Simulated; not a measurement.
## Geometry relaxation, with input and output: Rh

System: Rh (2 atoms in the cell).
Method: DFT PBEsol, scalar-relativistic, plane waves, PAW, no spin polarisation.

The structure derives from a Materials Project entry. It belongs to a series of runs on one base structure; here: all atoms moved at random, sigma 0.02 A a component; relaxed back. Figures and captions count atoms from 1; the log counts them from 0 in places.

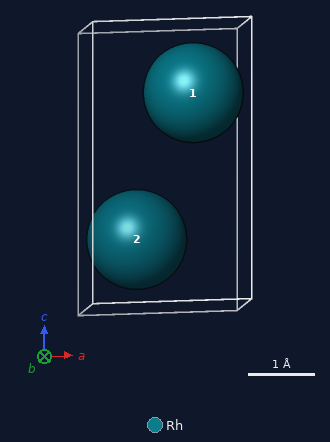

Figure 1. The starting structure (spheres-only view of the cell of the calculation, seen at an oblique angle; atoms are numbered from 1 in the order of the input). An atom can appear more than once, as a periodic image.

**The input**
```yaml
crystal:
  lattice:
    - [2.6887360848, 0.0, 0.0]
    - [-1.3443680424, 2.3285137535, 0.0]
    - [0.0, 0.0, 4.3290202436]
  atoms:
    - { symbol: Rh, position: [0.6622733718, 0.3335769319, 0.7503741122] }
    - { symbol: Rh, position: [0.3377266282, 0.6664230681, 0.2496258878] }
basis:
  ecutwfc: 420
kpoints:
  mp_grid: { grid: [12, 12, 8] }
hamiltonian:
  xc: pbesol
scf:
  occupations: { method: gaussian, width: 0.15 }
output:
  forces: true
  stress: true
  eigenvalues: true
relax:
  adjacent_minimum: "off"
  f_tol: 0.01
  max_steps: 80
  cell: { stress_tol: 0.1 }
```

Launched with:
```bash
dft run input.yaml --threads 2 --pin off --max-ram 5120MiB --backend cpu --events-out ev --progress --plain --runs-dir out
```

**What the program printed**
```
Engine: dft, x86_64-unknown-linux-gnu
Pseudopotentials: kind: paw
Pseudopotential: Rh, paw, valence charge 17, recommended cutoff 420 eV (normal), Rh.paw
Functional definition: PBEsol
  exchange = pbesol_x
  correlation = pbesol_c
Crystal: 2 atoms, lattice volume = 27.103 Å³
Basis set: ecut = 420 eV, 537 PW (Γ), exchange–correlation on 36×36×60 points (8 copies of the dense FFT grid, shifted against one another)
Bands: 21, of which v1, the nominal top of the filled ones, is band 17 counted from 1 (16 counted from 0)
Symmetry: 2 space group operations
Space group: P-1 (ITA 2), of the structure as read, at distance tolerance 3.0e-5 Å
k-points: 580 of 1152
Non-local potential: Rh, projectors of the file, l = 0: 3, l = 1: 2, l = 2: 2, l = 3: 1
PAW form: soft (Blöchl's): semilocal exchange-correlation on the pseudo side does not see the compensation charge
PAW frozen core: Rh, regenerated for the run's functional, and the local potential with it (the file was generated under x = pbe(κ = 0.804, μ = 0.2195149727645171), c = pbe(β = 0.06672455060314922))
PAW one-centre angular grid: Rh, 590 points (default); XC on 64 Gauss nodes
Initial density: superposition of atomic densities (neutral atoms: chi_scale 0, normalization atom), corrected by the library's trained network
Initial wavefunctions: pseudopotential atomic-orbital guess
Functional: x = pbesol(κ = 0.804, μ = 0.12345679012345678), c = pbesol(β = 0.046)
SCF iter   1: F=—  HF=-12677.435640 eV  |F-HF|=—  |Δ(HF+E_count)|=         —  Δρ=1.36e-2  dr2=2.94e-2  ethr=1.77e-3  ⟨swp⟩=4.6  Hψ=45805  notcnv=0
preconditioner: auto → none  [metal: Δε(μ)=0.002 eV  Ē_g=7.729 eV  σ=0.150 eV  W_gap=0.01  n_scr=8 (ndim 8)  ℏωp=30.3 eV  f_vac=0.000  D(μ)=3.26/eV (n_scr^D=36)  sad-step TF]
SCF iter   2: F=—  HF=-12677.431576 eV  |F-HF|=—  |Δ(HF+E_count)|=   4.06e-3  Δρ=7.12e-3  dr2=8.01e-3  ethr=8.65e-5  ⟨swp⟩=1.6  Hψ=19853  notcnv=0
SCF iter   3: F=—  HF=-12677.429284 eV  |F-HF|=—  |Δ(HF+E_count)|=   2.29e-3  Δρ=4.39e-4  dr2=1.79e-5  ethr=2.36e-5  ⟨swp⟩=2.0  Hψ=17140  notcnv=0
SCF iter   4: F=—  HF=-12677.429291 eV  |F-HF|=—  |Δ(HF+E_count)|=   7.74e-6  Δρ=9.25e-5  dr2=7.96e-7  ethr=5.25e-8  ⟨swp⟩=2.3  Hψ=20437  notcnv=0
SCF iter   5: F=—  HF=-12677.429291 eV  |F-HF|=—  |Δ(HF+E_count)|=   4.85e-8  Δρ=3.52e-5  dr2=5.86e-7  ethr=2.34e-9  ⟨swp⟩=2.9  Hψ=23326  notcnv=0
SCF iter   6: F=-12677.429291 eV  HF=-12677.429291 eV  |F-HF|=4.59e-8  |Δ(HF+E_count)|=   1.39e-7  Δρ=1.21e-5  dr2=5.47e-8  ethr=2.94e-10  ⟨swp⟩=3.0  Hψ=47980  notcnv=0
SCF 1 converged in 6 iterations: F = -12677.429291 eV  dr2 = 5.47e-8
  greatest PAW one-centre occupation: 1.000 electrons in one spin orbital (limit 2), on the Rh atom at site 1 (counted from 0), in its partial waves of l = 0
relax step   1: F+E_penalty+E_count = -12677.42929122 eV  Δ(F+E_penalty+E_count) = +0.000e0 eV  max|allowed force component| = 1.122e-1 eV/Å  Δτ_max = 0.0000 Å  P = +0.158 GPa  Ω = 27.103 Å³  (6 SCF iters, dr2 threshold 1.00e-7 eV, accepted)
Crystal: 2 atoms, lattice volume = 27.121 Å³
Basis set: ecut = 420 eV, 549 PW (Γ), exchange–correlation on 36×36×60 points (8 copies of the dense FFT grid, shifted against one another)
Initial density: handed on by an earlier stage of this run
Initial wavefunctions: those handed on with the density
iter 1 solved again at ethr=2.66e-6 eV; its pass at ethr=3.10e-3 eV (dr2=9.04e-4 eV) is discarded
SCF iter   1: F=—  HF=-12677.431181 eV  |F-HF|=—  |Δ(HF+E_count)|=         —  Δρ=2.82e-3  dr2=9.87e-4  ethr=2.66e-6  ⟨swp⟩=2.4  Hψ=60119  notcnv=0
preconditioner: auto → none  [metal: Δε(μ)=0.024 eV  Ē_g=7.715 eV  σ=0.150 eV  W_gap=0.09  n_scr=8 (ndim 8)  ℏωp=30.3 eV  f_vac=0.000  D(μ)=3.27/eV (n_scr^D=36)]
SCF iter   2: F=—  HF=-12677.430853 eV  |F-HF|=—  |Δ(HF+E_count)|=   3.28e-4  Δρ=1.20e-3  dr2=8.86e-5  ethr=2.66e-6  ⟨swp⟩=2.0  Hψ=17464  notcnv=0
SCF iter   3: F=—  HF=-12677.430829 eV  |F-HF|=—  |Δ(HF+E_count)|=   2.35e-5  Δρ=4.06e-4  dr2=1.38e-5  ethr=2.61e-7  ⟨swp⟩=2.4  Hψ=18399  notcnv=0
SCF iter   4: F=—  HF=-12677.430831 eV  |F-HF|=—  |Δ(HF+E_count)|=   1.88e-6  Δρ=1.48e-4  dr2=1.41e-5  ethr=4.06e-8  ⟨swp⟩=2.0  Hψ=17723  notcnv=0
iter 5 did not close the SCF: its close was put off for the readings that it lacked (scf_convergence_deferred on its scf_iter line)
SCF iter   5: F=-12677.430828 eV  HF=-12677.430828 eV  |F-HF|=3.26e-9  |Δ(HF+E_count)|=   3.63e-6  Δρ=1.98e-5  dr2=3.07e-8  ethr=4.06e-8  ⟨swp⟩=2.0  Hψ=17248  notcnv=0
SCF iter   6: F=-12677.430828 eV  HF=-12677.430828 eV  |F-HF|=3.77e-10  |Δ(HF+E_count)|=  8.06e-10  Δρ=3.84e-6  dr2=9.26e-10  ethr=9.03e-11  ⟨swp⟩=2.4  Hψ=40195  notcnv=0
the search or the solves at the SCF's close seem to have found levels that the self-consistency loop had missed (the run counts 1). By its estimate they hold under 1e-12 electrons; where the run keeps them, the occupations were computed again with them
SCF 2 converged in 6 iterations: F = -12677.430828 eV  dr2 = 9.26e-10
relax step   2: F+E_penalty+E_count = -12677.43082764 eV  Δ(F+E_penalty+E_count) = -1.536e-3 eV  max|allowed force component| = 1.519e-2 eV/Å  Δτ_max = 0.0137 Å  P = -0.086 GPa  Ω = 27.121 Å³  energy of the carried Pulay correction = -1.073e-5 eV  (6 SCF iters, dr2 threshold 2.00e-7 eV, accepted)
Crystal: 2 atoms, lattice volume = 27.110 Å³
iter 1 solved again at ethr=3.15e-8 eV; its pass at ethr=3.10e-3 eV (dr2=1.07e-5 eV) is discarded
SCF iter   1: F=—  HF=-12677.430881 eV  |F-HF|=—  |Δ(HF+E_count)|=         —  Δρ=3.00e-4  dr2=9.91e-6  ethr=3.15e-8  ⟨swp⟩=2.0  Hψ=58131  notcnv=0
preconditioner: auto → none  [metal: Δε(μ)=0.028 eV  Ē_g=7.718 eV  σ=0.150 eV  W_gap=0.11  n_scr=8 (ndim 8)  ℏωp=30.3 eV  f_vac=0.000  D(μ)=3.26/eV (n_scr^D=36)]
SCF iter   2: F=—  HF=-12677.430869 eV  |F-HF|=—  |Δ(HF+E_count)|=   1.28e-5  Δρ=1.28e-4  dr2=9.97e-7  ethr=2.92e-8  ⟨swp⟩=2.0  Hψ=17457  notcnv=0
iter 3 did not close the SCF: its close was put off for the readings that it lacked (scf_convergence_deferred on its scf_iter line)
SCF iter   3: F=-12677.430868 eV  HF=-12677.430869 eV  |F-HF|=3.24e-8  |Δ(HF+E_count)|=   1.33e-7  Δρ=3.95e-5  dr2=1.18e-7  ethr=2.93e-9  ⟨swp⟩=1.3  Hψ=14226  notcnv=0
iter 4 did not close the SCF: its close was put off for the readings that it lacked (scf_convergence_deferred on its scf_iter line)
SCF iter   4: F=-12677.430868 eV  HF=-12677.430869 eV  |F-HF|=8.89e-8  |Δ(HF+E_count)|=   1.47e-8  Δρ=1.21e-5  dr2=1.01e-7  ethr=3.46e-10  ⟨swp⟩=2.0  Hψ=17404  notcnv=0
iter 5 did not close the SCF: its close was put off for the readings that it lacked (scf_convergence_deferred on its scf_iter line)
SCF iter   5: F=-12677.430868 eV  HF=-12677.430868 eV  |F-HF|=5.82e-11  |Δ(HF+E_count)|=   2.61e-8  Δρ=1.98e-6  dr2=3.11e-10  ethr=2.97e-10  ⟨swp⟩=2.0  Hψ=17254  notcnv=0
SCF iter   6: F=-12677.430868 eV  HF=-12677.430868 eV  |F-HF|=7.28e-12  |Δ(HF+E_count)|=  2.91e-11  Δρ=4.44e-7  dr2=1.45e-11  ethr=1.00e-12  ⟨swp⟩=1.0  Hψ=33383  notcnv=0
SCF 3 converged in 6 iterations: F = -12677.430868 eV  dr2 = 1.45e-11
relax step   3: F+E_penalty+E_count = -12677.43086849 eV  Δ(F+E_penalty+E_count) = -4.086e-5 eV  max|allowed force component| = 5.820e-4 eV/Å  Δτ_max = 0.0014 Å  P = +0.029 GPa  Ω = 27.110 Å³  energy of the carried Pulay correction = -4.415e-6 eV  (6 SCF iters, dr2 threshold 1.80e-7 eV, accepted)
Initial wavefunctions: pseudopotential atomic-orbital guess (no wavefunctions were taken with the density)
iter 1 solved again at ethr=2.34e-8 eV; its pass at ethr=3.10e-3 eV (dr2=7.94e-6 eV) is discarded
SCF iter   1: F=—  HF=-12677.430879 eV  |F-HF|=—  |Δ(HF+E_count)|=         —  Δρ=1.20e-4  dr2=8.00e-8  ethr=2.34e-8  ⟨swp⟩=3.2  Hψ=81244  notcnv=0
preconditioner: auto → none  [metal: Δε(μ)=0.029 eV  Ē_g=7.718 eV  σ=0.150 eV  W_gap=0.11  n_scr=8 (ndim 8)  ℏωp=30.3 eV  f_vac=0.000  D(μ)=3.26/eV (n_scr^D=36)]
SCF iter   2: F=—  HF=-12677.430870 eV  |F-HF|=—  |Δ(HF+E_count)|=   9.28e-6  Δρ=5.98e-5  dr2=1.99e-8  ethr=2.35e-10  ⟨swp⟩=2.5  Hψ=20075  notcnv=0
SCF iter   3: F=—  HF=-12677.430870 eV  |F-HF|=—  |Δ(HF+E_count)|=   2.75e-7  Δρ=1.58e-6  dr2=3.36e-10  ethr=5.87e-11  ⟨swp⟩=1.0  Hψ=12180  notcnv=0
iter 4 did not close the SCF: its close was put off for the readings that it lacked (scf_convergence_deferred on its scf_iter line)
SCF iter   4: F=-12677.430870 eV  HF=-12677.430870 eV  |F-HF|=1.82e-12  |Δ(HF+E_count)|=  8.37e-11  Δρ=2.22e-7  dr2=4.55e-12  ethr=1.00e-12  ⟨swp⟩=2.4  Hψ=20812  notcnv=0
iter 5 did not close the SCF: its close was put off for the readings that it lacked (scf_convergence_deferred on its scf_iter line)
SCF iter   5: F=-12677.430870 eV  HF=-12677.430870 eV  |F-HF|=3.64e-12  |Δ(HF+E_count)|=  3.64e-12  Δρ=1.01e-7  dr2=1.01e-12  ethr=1.00e-12  ⟨swp⟩=1.0  Hψ=12180  notcnv=0
iter 6 did not close the SCF: its close was put off for the readings that it lacked (scf_convergence_deferred on its scf_iter line)
SCF iter   6: F=-12677.430870 eV  HF=-12677.430870 eV  |F-HF|=1.82e-12  |Δ(HF+E_count)|=  3.64e-12  Δρ=5.47e-8  dr2=1.38e-13  ethr=1.00e-12  ⟨swp⟩=1.0  Hψ=12180  notcnv=0
iter 7 did not close the SCF: its close was put off for the readings that it lacked (scf_convergence_deferred on its scf_iter line)
SCF iter   7: F=-12677.430870 eV  HF=-12677.430870 eV  |F-HF|=0.00e0  |Δ(HF+E_count)|=    0.00e0  Δρ=6.91e-9  dr2=7.55e-15  ethr=1.00e-12  ⟨swp⟩=1.0  Hψ=12180  notcnv=0
SCF iter   8: F=-12677.430870 eV  HF=-12677.430870 eV  |F-HF|=3.64e-12  |Δ(HF+E_count)|=  3.64e-12  Δρ=1.52e-9  dr2=3.74e-16  ethr=1.00e-12  ⟨swp⟩=1.0  Hψ=26680  notcnv=0
SCF 4 converged in 8 iterations: F = -12677.430870 eV  dr2 = 3.74e-16
relax step   4: F+E_penalty+E_count = -12677.43086991 eV  Δ(F+E_penalty+E_count) = -1.415e-6 eV  max|allowed force component| = 5.815e-4 eV/Å  Δτ_max = 0.0000 Å  P = +0.028 GPa  Ω = 27.110 Å³  stress off target by 4.19e-2 GPa  SCF on the basis re-selected at this cell (its energy is not comparable with the rows above)  (8 SCF iters)
```

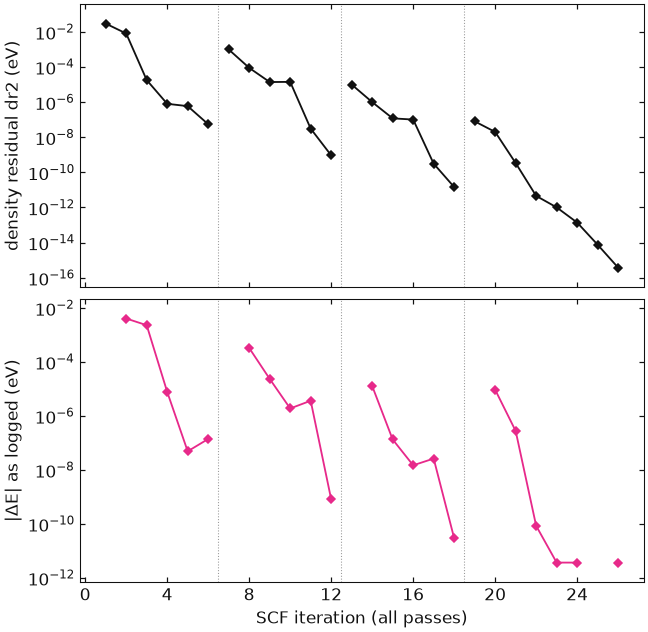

Figure 2. Convergence of the self-consistent field: density residual dr2 and size of the energy change against the SCF iteration. The dotted lines part the SCF passes of the relaxation: geometry steps, rejected trials and re-solves on a re-selected basis. The passes take 6, 6, 6 and 8 iterations.

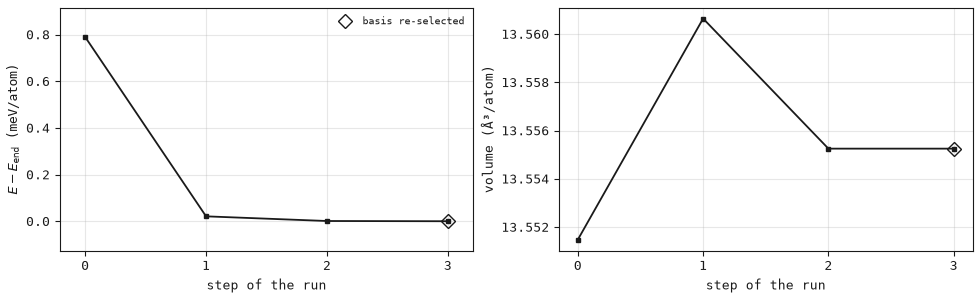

Figure 3. Progress of the relaxation, step by step (the first geometry is step 0 here and step 1 in the log). After 2 geometry steps the energy has fallen by 0.8 meV per atom. The largest force component goes from 0.11 to 0.00058 eV/Å. Pressure: 0.16 GPa at the start and 0.03 GPa at the end. The largest moves relative to the cell, 0.012 Å, are those of Rh1 and Rh2. Among the contacts that change: Rh1–Rh2 2.648 → 2.667 Å. The space group (tolerance 0.01 Å) goes from P2_1/m (No. 11) to P6_3/mmc (No. 194). A last SCF at the same geometry on a re-selected plane-wave basis shifts the energy by next to nothing (0.0 meV per atom). (Atoms are counted from 1 in the order of the input.)

```
basis re-selected at this cell: Δ(F+E_penalty+E_count) = -1.415e-6 eV, ΔP = -0.000 GPa vs the last step (what re-selecting the basis moved, of the pressure what is left beyond the Pulay correction that the steps carried, after the strain that the cell walked since its last selection, with what the two solves' SCF thresholds leave and, on support functions, any second-order correction that the steps lacked; it is no measure of the basis error at this ecutwfc). This SCF's stress stands 4.19e-2 GPa from its target on what of the cell is left free (relax.cell.stress_tol is 1.00e-1 GPa) and its largest allowed force component is 5.82e-4 eV/Å (relax.f_tol is 1.00e-2 eV/Å): within both
SCF converged after 8 iterations
Free energy (F): -12677.430870 eV
Harris-Foulkes:  -12677.430870 eV  (|F-HF|=3.64e-12)
Internal energy: -12677.394162 eV  (E = F + TS)
E sigma→0 (E₀):  -12677.412516 eV
Entropy (-TS):   -0.036708 eV (-18.354 meV/atom)
Fermi energy:    22.754395 eV
--- Per-component energies (eV) ---
  E_band       = -162.399750
  E_kinetic    = 1147.417326
  E_local      = -3093.393339  (includes V_loc(G=0)·N_el)
  E_nonlocal   = 712.759852
  E_hartree    = 1085.255992
  E_xc         = -441.582282
  E_vxc        = -556.410193  (∫ρ·V_xc dr)
  E_paw        = -7047.677610  (= ΣΔE_a)
  E_vpaw       = -543.286975  (= ΣTr[D̂ρ^β])
  E_aug_tail   = 0.001595  (compensation charges beyond the density's cutoff)
  E_ewald      = -5040.728095
  E_core_change = 0.552399  (= ΣΔE_core)
  E_smearing   = -0.036708  (= −TS)
  E_closure    = -0.000000  (closes the sum)
  Σ components = -12677.430870   (vs F -12677.430870, Δ=0.00e0)
--- Forces (eV/Å), atoms counted from 1 ---
  atom   1  Rh    -0.00058154     0.00022607     0.00015432
  atom   2  Rh     0.00058154    -0.00022607    -0.00015432
  max |Σ_I F_I| component: 0.00e0 eV/Å
--- Stress (GPa, compression-positive) ---
        0.021230      -0.015004      -0.001494
       -0.015004       0.022325       0.000068
       -0.001494       0.000068       0.041629
  P = ⅓ Tr σ = 0.0284 GPa (0.284 kbar)
--- Band table (eV; the first three rows and the last of 580) ---
  k-point 0: bands = ["-56.1852", "-56.0585", "-24.4570", "-23.7663", "-23.7662", "-23.6598", "-23.6525", "-23.6524", "14.4926", "16.3700", "19.5693", "19.6237", "19.6257", "20.1689", "20.1702", "20.7755", "20.7769", "22.8948", "22.8955", "23.3875", "31.4867"]
  k-point 1: bands = ["-56.1804", "-56.0633", "-24.4277", "-23.7620", "-23.7619", "-23.6912", "-23.6568", "-23.6568", "14.6554", "16.4144", "19.5036", "19.5529", "19.5548", "20.0922", "20.0935", "20.9563", "20.9578", "22.7981", "22.8874", "22.8880", "32.2692"]
  k-point 2: bands = ["-56.1668", "-56.0772", "-24.3438", "-23.7803", "-23.7498", "-23.7496", "-23.6692", "-23.6692", "15.1162", "16.5185", "19.3449", "19.4502", "19.4519", "19.9027", "19.9039", "21.3714", "21.3728", "21.5260", "22.8260", "22.8261", "34.1132"]
  k-point 579: bands = ["-56.0453", "-56.0453", "-24.3931", "-24.3931", "-23.8654", "-23.8654", "-23.8471", "-23.8471", "16.5021", "16.5021", "17.8341", "17.8342", "21.0216", "21.0218", "22.4104", "22.4104", "23.3825", "23.3826", "25.3963", "25.3965", "32.1694"]
--- Relaxed structure (3 steps of the walk, 3 accepted, 1 SCFs on fresh bases) ---
  F+E_penalty+E_count = -12677.43086991 eV   max|allowed force component| = 5.815e-4 eV/Å   (the final SCF, on the basis selected at the relaxed cell)
  cell:  # Å, volume = 27.1105 Å³
    - [2.686252796371096, 0.00014319162754981382, 2.4766343686077393e-5]
    - [-1.343002390598481, 2.326295047841805, -1.3703799483647823e-5]
    - [3.9875242417092456e-5, -2.4552244030602485e-6, 4.338229126294254]
  atoms:
    - { symbol: Rh, position: [0.6666966577972616, 0.33332254580724113, 0.7499985226712774] }
    - { symbol: Rh, position: [0.33330334220273866, 0.6666774541927591, 0.2500014773287229] }
```

**Trajectory as extended XYZ (Å, eV, eV/Å), 4 frames, from step=1 to step=4**
```
2
Lattice="2.6887 0.0000 0.0000 -1.3444 2.3285 0.0000 0.0000 0.0000 4.3290" Properties=species:S:1:pos:R:3:forces:R:3 step=1 energy=-12677.42929 pressure_GPa=0.16
Rh    1.3322    0.7767    3.2484    0.1122  -0.0070  -0.0395
Rh    0.0121    1.5518    1.0806   -0.1122   0.0070   0.0395
2
Lattice="2.6868 -0.0009 0.0001 -1.3442 2.3272 -0.0001 0.0002 -0.0000 4.3383" Properties=species:S:1:pos:R:3:forces:R:3 step=2 energy=-12677.43083 pressure_GPa=-0.09
Rh    1.3447    0.7752    3.2537   -0.0152  -0.0005   0.0034
Rh   -0.0019    1.5511    1.0847    0.0152   0.0005  -0.0034
2
Lattice="2.6863 0.0001 0.0000 -1.3430 2.3263 -0.0000 0.0000 -0.0000 4.3382" Properties=species:S:1:pos:R:3:forces:R:3 step=3 energy=-12677.43087 pressure_GPa=0.03
Rh    1.3433    0.7755    3.2537   -0.0006   0.0002   0.0002
Rh    0.0000    1.5509    1.0846    0.0006  -0.0002  -0.0002
2
Lattice="2.6863 0.0001 0.0000 -1.3430 2.3263 -0.0000 0.0000 -0.0000 4.3382" Properties=species:S:1:pos:R:3:forces:R:3 step=4 energy=-12677.43087 pressure_GPa=0.03
Rh    1.3433    0.7755    3.2537   -0.0006   0.0002   0.0002
Rh    0.0000    1.5509    1.0846    0.0006  -0.0002  -0.0002
```

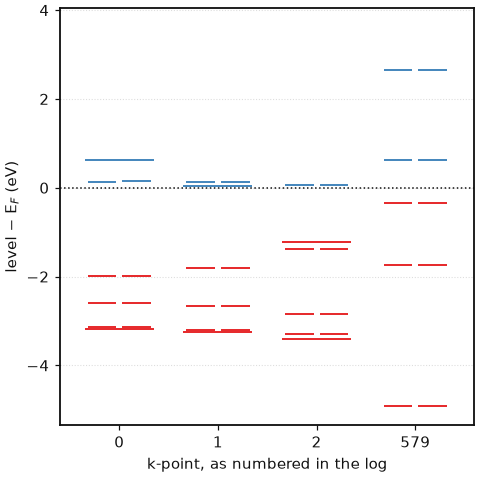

Figure 4. Kohn–Sham levels near the Fermi level (dotted) at the few k-points that the log prints; levels within 0.02 eV of each other stand side by side. The system is metallic on the full mesh.

**Key numbers**

- outcome: converged
- space group (tolerance 0.01 Å): P2₁/m (11) → P6₃/mmc (194)
- electrons treated: 34
- free energy: −12677.4309 eV
- Fermi energy: 22.754 eV
- gap on the k-point mesh: none (metallic)
- pressure: 0.03 GPa
- final volume: 27.11 Å³
- largest force (length of the vector) at the end: 0.001 eV/Å
- final cell: a = 2.686 Å, b = 2.686 Å, c = 4.338 Å, α = 90.00°, β = 90.00°, γ = 120.00°
- hardware: 2 threads of AMD EPYC (Zen 5), 32 GiB of memory available, shared host
- wall time: 10 s (CPU time 20 s)
- peak memory: 0.62 GiB
